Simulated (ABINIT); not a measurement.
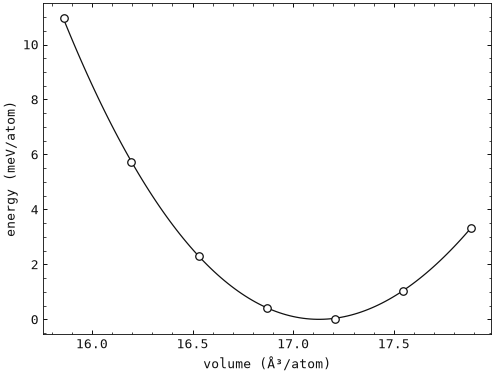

Plotted: energy against volume for LiCl, space group Fm-3m (No. 225).

The given structure:
```xyz
2
Lattice="0.0000 2.5648 2.5648 2.5648 0.0000 2.5648 2.5648 2.5648 0.0000" Properties=species:S:1:pos:R:3 pbc="T T T"
Cl    2.5648    2.5648    2.5648
Li    0.0000    0.0000    0.0000
```

How it was computed, with ABINIT 10.8.3: plane-wave DFT, no spin polarisation; energies at scaled volumes of the given cell, shape and fractions fixed, counted from the fit's minimum, third-order Birch-Murnaghan fit. Level: PBE.

- k mesh: 9×9×9
- occupations: Fermi–Dirac
- smearing width: 0.05 eV
- potentials: JTH PAW PBE v2.0
- wave cutoff: 680.3 eV
- program settings: ecut fine grid 1278.94 eV

This calculation gives: equilibrium volume 17.13 Å³/atom and bulk modulus 33.8 GPa.

Now the level changes from PBE to WC. The second calculation uses k mesh 9×9×9. Predict the effect.

The equilibrium volume falls from 17.13 to 16.36 Å³/atom (−4.5 %) and the bulk modulus rises from 33.8 to 34.6 GPa (+2.4 %).

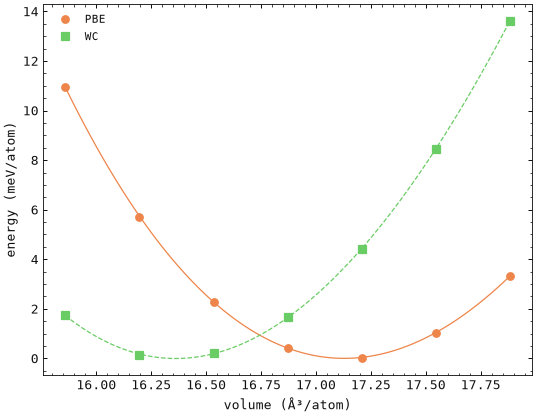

The two results together.

For both, limits of the calculation: pressures at fixed basis lie under the slope of the energies.

V0 and the bulk modulus come from third-order Birch–Murnaghan fits.

Wall times with 2 atoms in the input: PBE equation of state, 35 s on one thread of AMD EPYC 9R45 (Zen 5); WC equation of state, 58 s on one thread of Arm Neoverse V2. Launch command: `abinit run.abi > log 2>&1`. This isn't a like-for-like benchmark. The hosts were shared with other jobs, which can slow a run.
